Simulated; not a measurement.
The system is BAs (F-43m), space group F-43m.

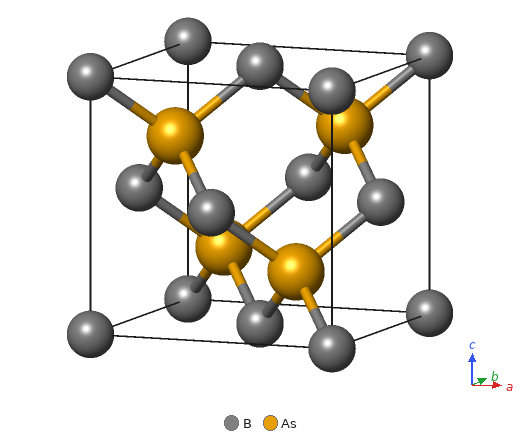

The structure (boron grey, arsenic orange). Bonds to atoms that aren't drawn are left out. Some periodic images of atoms are drawn too.

```xyz
2
Lattice="0.0000 2.4047 2.4047 2.4047 0.0000 2.4047 2.4047 2.4047 0.0000" Properties=species:S:1:pos:R:3 pbc="T T T"
B     0.0000    0.0000    0.0000
As    1.2023    1.2023    1.2023
```

Method: DFT PBE, scalar-relativistic, plane waves, PAW. Settings: cutoff 420 eV, 12×12×12 k-mesh, 4×4×4 q-mesh, fixed occupations. The program warns that the interpolation holds no quadrupole term, so branches close to Γ can be off in this crystal.

Interpolated from a 4×4×4 q mesh, with the LO-TO term (at Γ the limit along the path; where Γ stands inside the path, tables give the limit on arrival).

Q: Give the phonon branches at this level of theory.

With 2 atoms in the cell there are 6 branches, three of them acoustic and zero at Γ. The masses differ by a factor of 6.9 (As against B): the 3 top branches, three for each B, split off, and on this path no mode lies between 312 and 600 cm⁻¹. The highest branch reaches 713 cm⁻¹ on this path, at X. No branch goes imaginary on this path.

The phonon branches at the labelled points (cm⁻¹):

| point | branch 1 | branch 2 | branch 3 | branch 4 | branch 5 | branch 6 |
| --- | --- | --- | --- | --- | --- | --- |
| Γ | 0 | 0 | 0 | 677 | 677 | 680 |
| X | 191 | 191 | 312 | 610 | 610 | 713 |
| U | 190 | 240 | 281 | 600 | 616 | 694 |
| jump to K | 190 | 240 | 281 | 600 | 616 | 694 |
| Γ | 0 | 0 | 0 | 677 | 677 | 680 |
| L | 139 | 139 | 303 | 650 | 650 | 684 |
| W | 220 | 252 | 259 | 603 | 610 | 683 |
| X | 191 | 191 | 312 | 610 | 610 | 713 |

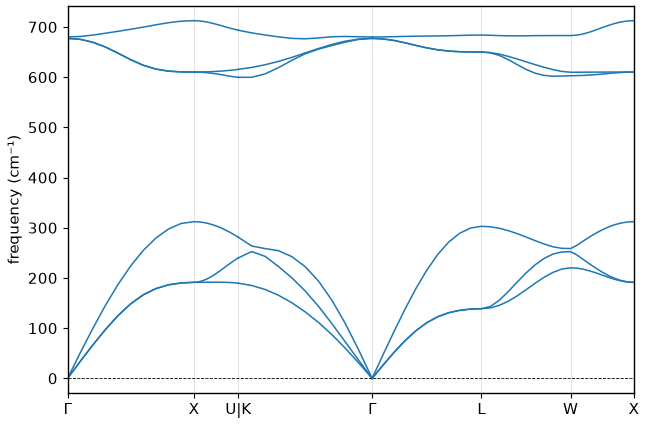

Phonon branches along the path.

Measured cost: 2.2 min on 4 threads of AMD EPYC 7R43 (Zen 3), shared host (DFPT phonons, PBE, BAs, 2 atoms, k-mesh 12×12×12, cutoff 420 eV, q-mesh 4×4×4).

[Logs are printed without paths, hosts, clocks, repeated set-up lines and the standing remarks that a program may print on its own settings, such as how far it seeks lower states.]

[Hosts, paths, dates, database ids (printed as entryN), source tags and the programs' standing remarks are cut or masked in the printed files.]
